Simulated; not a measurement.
**AlNi₃: single-point calculation**

- system: AlNi₃ (P1, 8 atoms in the cell)
- method: DFT PBEsol, scalar-relativistic, plane waves, PAW, no spin polarisation

The structure derives from a Materials Project entry. It belongs to a series of runs on one base structure; here: all atoms moved at random, sigma 0.25 A a component. Figures and captions count atoms from 1; the log counts them from 0 in places.

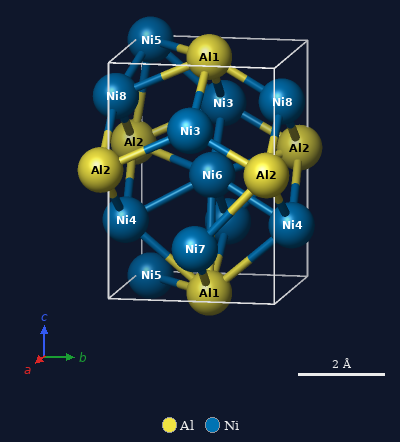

Figure 1. The structure as given in the input (ball-and-stick view of the cell of the calculation, seen slightly off an axis; atoms are numbered from 1 in the order of the input). An atom can appear more than once, as a periodic image.

Key numbers

```tsv
quantity	value
outcome	converged
space group (tolerance 0.01 Å)	P1 (1)
electrons treated	114
free energy	−35878.6703 eV
Fermi energy	16.368 eV
gap on the k-point mesh	none (metallic)
pressure	16.85 GPa
largest force (length of the vector)	5.350 eV/Å
hardware	2 threads of AMD EPYC (Zen 3), 32 GiB of memory available, shared host
wall time	45 s (CPU time 89 s)
peak memory	1 GiB
```

Notes

The run has no spin polarisation, so a magnetic state may lie lower.

The input
```yaml
crystal:
  lattice:
    - [0.0, -2.7984078614, -2.7984078614]
    - [0.0, 2.7984078614, -2.7984078614]
    - [5.5968157228, 0.0, 0.0]
  atoms:
    - { symbol: Al, position: [0.5298949804, 0.5134336289, -0.0187294524] }
    - { symbol: Al, position: [-0.0042296364, -0.0492688903, 0.5441056275] }
    - { symbol: Ni, position: [-0.0311541115, 0.4858998362, 0.7192801924] }
    - { symbol: Ni, position: [0.5794582141, 0.0196013861, 0.2854144257] }
    - { symbol: Ni, position: [0.0612560127, 0.0668135214, -0.0113446044] }
    - { symbol: Ni, position: [0.394568993, 0.5042911461, 0.4644256724] }
    - { symbol: Ni, position: [-0.0201102057, 0.5163849272, 0.2193278499] }
    - { symbol: Ni, position: [0.4903157533, -0.0571555556, 0.7975202889] }
basis:
  ecutwfc: 420
kpoints:
  mp_grid: { grid: [8, 8, 6] }
hamiltonian:
  xc: pbesol
scf:
  occupations: { method: gaussian, width: 0.15 }
output:
  forces: true
  stress: true
  eigenvalues: true
```

Command:
```bash
dft run input.yaml --threads 2 --pin off --max-ram 5120MiB --backend cpu --events-out ev --progress --plain --runs-dir out
```

Output
```
Engine: dft, x86_64-unknown-linux-gnu
Pseudopotentials: kind: paw
Pseudopotential: Al, paw, valence charge 3, recommended cutoff 420 eV (normal), Al.paw
Pseudopotential: Ni, paw, valence charge 18, recommended cutoff 420 eV (normal), Ni.paw
Functional definition: PBEsol
  exchange = pbesol_x
  correlation = pbesol_c
Crystal: 8 atoms, lattice volume = 87.658 Å³
Basis set: ecut = 420 eV, 1715 PW (Γ), exchange–correlation on 54×54×80 points (8 copies of the dense FFT grid, shifted against one another)
Bands: 69, of which v1, the nominal top of the filled ones, is band 57 counted from 1 (56 counted from 0)
Symmetry: 1 space group operations
Space group: P1 (ITA 1), of the structure as read, at distance tolerance 4.4e-5 Å
k-points: 196 of 384 (time reversal used)
Non-local potential: Al, projectors of the file, l = 0: 2, l = 1: 2, l = 2: 1
Non-local potential: Ni, projectors of the file, l = 0: 3, l = 1: 2, l = 2: 3, l = 3: 1
PAW form: soft (Blöchl's): semilocal exchange-correlation on the pseudo side does not see the compensation charge
PAW frozen core: Al, regenerated for the run's functional, and the local potential with it (the file was generated under x = pbe(κ = 0.804, μ = 0.2195149727645171), c = pbe(β = 0.06672455060314922))
PAW frozen core: Ni, regenerated for the run's functional, and the local potential with it (the file was generated under x = pbe(κ = 0.804, μ = 0.2195149727645171), c = pbe(β = 0.06672455060314922))
PAW one-centre angular grid: Al, 110 points (default); XC on 64 Gauss nodes
PAW one-centre angular grid: Ni, 590 points (default); XC on 64 Gauss nodes
Initial density: superposition of atomic densities (neutral atoms: chi_scale 0, normalization atom), corrected by the library's trained network
Initial wavefunctions: pseudopotential atomic-orbital guess
Functional: x = pbesol(κ = 0.804, μ = 0.12345679012345678), c = pbesol(β = 0.046)
SCF iter   1: F=—  HF=-35878.725432 eV  |F-HF|=—  |Δ(HF+E_count)|=         —  Δρ=2.60e-2  dr2=3.33e-1  ethr=1.77e-3  ⟨swp⟩=5.3  Hψ=49279  notcnv=0  defer=176
preconditioner: auto → Kerker (q_TF=auto, 2.850 Å⁻¹)  [metal: Δε(μ)=0.003 eV  Ē_g=7.241 eV  σ=0.150 eV  W_gap=0.01  n_scr=36 (ndim 8)  ℏωp=32.2 eV  f_vac=0.000  D(μ)=6.19/eV (n_scr^D=66)]
SCF iter   2: F=—  HF=-35878.674441 eV  |F-HF|=—  |Δ(HF+E_count)|=   5.10e-2  Δρ=6.49e-3  dr2=2.45e-2  ethr=2.93e-4  ⟨swp⟩=3.0  Hψ=27673  notcnv=0  defer=986
SCF iter   3: F=—  HF=-35878.670701 eV  |F-HF|=—  |Δ(HF+E_count)|=   3.74e-3  Δρ=1.85e-3  dr2=2.63e-3  ethr=2.15e-5  ⟨swp⟩=1.0  Hψ=12815  notcnv=0  defer=986
SCF iter   4: F=—  HF=-35878.670253 eV  |F-HF|=—  |Δ(HF+E_count)|=   4.49e-4  Δρ=3.88e-4  dr2=9.23e-5  ethr=2.30e-6  ⟨swp⟩=2.0  Hψ=17664  notcnv=0  defer=986
SCF iter   5: F=—  HF=-35878.670266 eV  |F-HF|=—  |Δ(HF+E_count)|=   1.31e-5  Δρ=1.27e-4  dr2=1.45e-5  ethr=8.09e-8  ⟨swp⟩=2.0  Hψ=18903  notcnv=0  defer=986
SCF iter   6: F=—  HF=-35878.670264 eV  |F-HF|=—  |Δ(HF+E_count)|=   2.52e-6  Δρ=4.93e-5  dr2=2.57e-6  ethr=1.27e-8  ⟨swp⟩=2.3  Hψ=22344  notcnv=0  defer=986
SCF iter   7: F=—  HF=-35878.670263 eV  |F-HF|=—  |Δ(HF+E_count)|=   2.27e-7  Δρ=1.59e-5  dr2=2.34e-7  ethr=2.25e-9  ⟨swp⟩=2.5  Hψ=18811  notcnv=0  defer=986
SCF iter   8: F=-35878.670263 eV  HF=-35878.670263 eV  |F-HF|=1.70e-8  |Δ(HF+E_count)|=   3.82e-8  Δρ=5.11e-6  dr2=2.00e-8  ethr=8.77e-11  ⟨swp⟩=8.9  Hψ=63011  notcnv=0
SCF 1 converged in 8 iterations: F = -35878.670263 eV  dr2 = 2.00e-8
  greatest PAW one-centre occupation: 1.001 electrons in one spin orbital (limit 2), on the Ni atom at site 7 (counted from 0), in its partial waves of l = 1
```

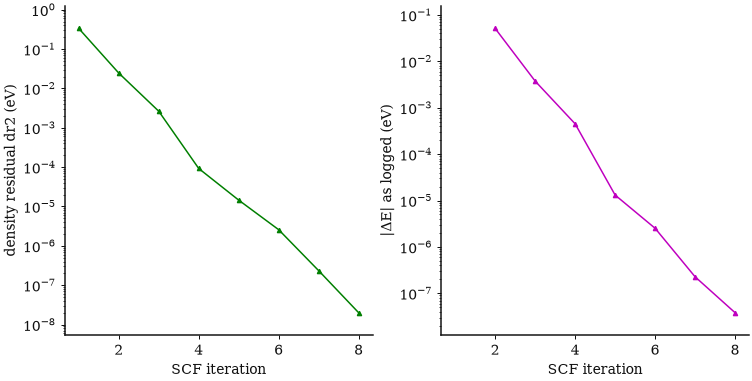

Figure 2. Convergence of the self-consistent field: density residual dr2 and size of the energy change against the SCF iteration. The residual falls at every step.

```
SCF converged after 8 iterations
Free energy (F): -35878.670263 eV
Harris-Foulkes:  -35878.670263 eV  (|F-HF|=1.70e-8)
Internal energy: -35878.604288 eV  (E = F + TS)
E sigma→0 (E₀):  -35878.637275 eV
Entropy (-TS):   -0.065976 eV (-8.247 meV/atom)
Fermi energy:    16.368366 eV
--- Per-component energies (eV) ---
  E_band       = -1816.574923
  E_kinetic    = 1772.493799
  E_local      = -23917.695910  (includes V_loc(G=0)·N_el)
  E_nonlocal   = 3858.103544
  E_hartree    = 10186.342940
  E_xc         = -593.213627
  E_vxc        = -724.046279  (∫ρ·V_xc dr)
  E_paw        = -10495.945045  (= ΣΔE_a)
  E_vpaw       = -3178.114678  (= ΣTr[D̂ρ^β])
  E_aug_tail   = 0.002913  (compensation charges beyond the density's cutoff)
  E_ewald      = -16689.914912
  E_core_change = 1.222011  (= ΣΔE_core)
  E_smearing   = -0.065976  (= −TS)
  E_closure    = -0.000000  (closes the sum)
  Σ components = -35878.670263   (vs F -35878.670263, Δ=0.00e0)
--- Forces (eV/Å), atoms counted from 1 ---
  atom   1  Al     2.20447171    -0.98171650     3.52369331
  atom   2  Al    -1.59367812     1.09403310    -2.40148483
  atom   3  Ni     1.42496415    -0.18473884     1.01706566
  atom   4  Ni    -1.56159371     0.57913027     0.98564328
  atom   5  Ni     1.85736027     0.71642944     3.09815452
  atom   6  Ni     1.09356936    -2.62389798    -2.49557420
  atom   7  Ni     0.41194683     1.09754547    -0.01112082
  atom   8  Ni    -3.83707984     0.30323124    -3.71639594
  max |Σ_I F_I| component: 3.94e-5 eV/Å
--- Stress (GPa, compression-positive) ---
       12.953901      -3.944749       6.016488
       -3.944748      25.933389      -1.999733
        6.016488      -1.999735      11.674932
  P = ⅓ Tr σ = 16.8541 GPa (168.541 kbar)
--- Band table (eV; the first three rows and the last of 196) ---
  k-point 0: bands = ["-86.5505", "-86.4593", "-86.4037", "-86.3180", "-86.2661", "-86.2399", "-47.3223", "-47.1776", "-47.1415", "-47.1207", "-47.0876", "-47.0420", "-47.0270", "-46.9398", "-46.8996", "-46.8838", "-46.8528", "-46.8363", "-46.8169", "-46.8014", "-46.7728", "-46.7456", "-46.7332", "-46.6973", "6.0760", "10.0353", "10.4894", "12.0023", "12.1839", "12.5469", "12.6765", "12.7847", "12.8501", "12.8818", "13.1558", "13.3913", "13.4214", "13.6078", "13.8147", "14.0286", "14.1803", "14.4447", "14.5931", "14.7228", "14.9858", "15.0410", "15.1547", "15.2331", "15.3450", "15.4133", "15.5848", "15.6948", "15.8890", "15.9380", "16.0165", "16.0639", "16.0979", "16.2189", "16.4356", "20.0073", "20.3937", "21.5097", "21.6532", "21.9028", "22.3549", "22.4796", "22.7255", "23.4529", "25.1873"]
  k-point 1: bands = ["-86.5505", "-86.4593", "-86.4038", "-86.3179", "-86.2661", "-86.2399", "-47.3223", "-47.1762", "-47.1427", "-47.1212", "-47.0873", "-47.0424", "-47.0265", "-46.9399", "-46.8992", "-46.8840", "-46.8527", "-46.8360", "-46.8170", "-46.8018", "-46.7726", "-46.7458", "-46.7333", "-46.6974", "6.2105", "9.2227", "11.0027", "12.1123", "12.3131", "12.5969", "12.6265", "12.7930", "12.8702", "12.9476", "13.1758", "13.3658", "13.4233", "13.6100", "13.7784", "14.0207", "14.1645", "14.3880", "14.4997", "14.5872", "14.9135", "15.0235", "15.1445", "15.2390", "15.3058", "15.4608", "15.5147", "15.6931", "15.8340", "15.8865", "15.9692", "16.0058", "16.4910", "16.6415", "16.7742", "19.8646", "20.1552", "20.9013", "21.0633", "21.6229", "22.0263", "23.2332", "23.3451", "23.7777", "24.5977"]
  k-point 2: bands = ["-86.5505", "-86.4592", "-86.4040", "-86.3178", "-86.2661", "-86.2400", "-47.3221", "-47.1730", "-47.1457", "-47.1220", "-47.0868", "-47.0431", "-47.0256", "-46.9402", "-46.8984", "-46.8844", "-46.8524", "-46.8353", "-46.8172", "-46.8027", "-46.7722", "-46.7461", "-46.7335", "-46.6975", "6.6018", "8.2226", "11.3911", "12.0870", "12.4631", "12.6340", "12.7952", "12.8455", "12.9092", "13.0953", "13.1934", "13.3165", "13.4368", "13.5871", "13.7244", "13.9379", "14.1571", "14.2089", "14.3228", "14.5255", "14.7601", "14.9614", "15.0200", "15.1898", "15.3528", "15.5000", "15.5416", "15.7296", "15.7913", "15.8770", "15.9627", "15.9889", "17.2100", "17.3726", "17.7241", "19.1728", "19.3100", "20.5219", "20.7969", "21.0879", "21.3701", "22.1459", "24.3188", "24.4762", "25.6598"]
  k-point 195: bands = ["-86.5494", "-86.4589", "-86.4023", "-86.3199", "-86.2578", "-86.2493", "-47.3191", "-47.1684", "-47.1487", "-47.1235", "-47.0883", "-47.0528", "-47.0225", "-46.9220", "-46.9055", "-46.8959", "-46.8587", "-46.8356", "-46.8229", "-46.7999", "-46.7580", "-46.7481", "-46.7339", "-46.6966", "10.1367", "10.1948", "11.0761", "11.1369", "11.5691", "11.5885", "11.9905", "12.2125", "13.0415", "13.1001", "13.2886", "13.3928", "13.4714", "13.7252", "13.7922", "13.9788", "14.0244", "14.1109", "14.2765", "14.4602", "14.7101", "14.7390", "14.7863", "14.9231", "15.1887", "15.2814", "15.4729", "15.5467", "15.7500", "15.9139", "15.9490", "16.0953", "16.1787", "16.2664", "16.4292", "16.4866", "16.5157", "16.7261", "23.0470", "23.2255", "23.5511", "23.9743", "24.0988", "24.2605", "24.5986"]
```

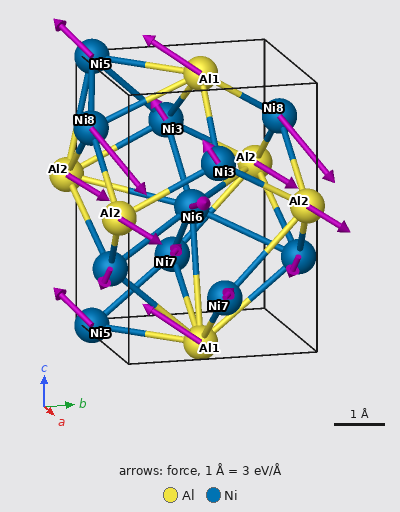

Figure 3. Forces on the atoms as pink arrows (ball-and-stick view of the cell of the calculation, seen slightly off an axis; atoms are numbered from 1 in the order of the input). The largest act on Ni8 (5.35 eV/Å); Al1 (4.27 eV/Å); Ni6 (3.78 eV/Å); Ni5 (3.68 eV/Å), among others. The geometry is not a stationary point of this energy.

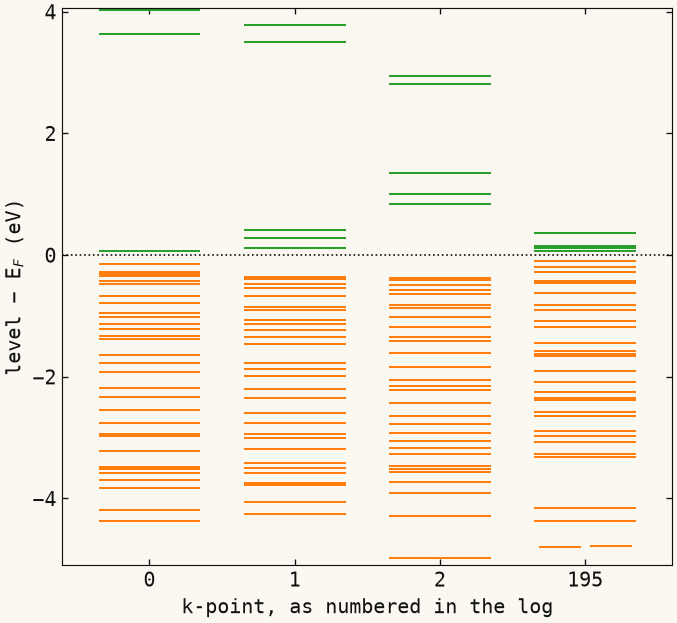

Figure 4. Kohn–Sham levels near the Fermi level (dotted) at the few k-points that the log prints; levels within 0.02 eV of each other stand side by side. The system is metallic on the full mesh.
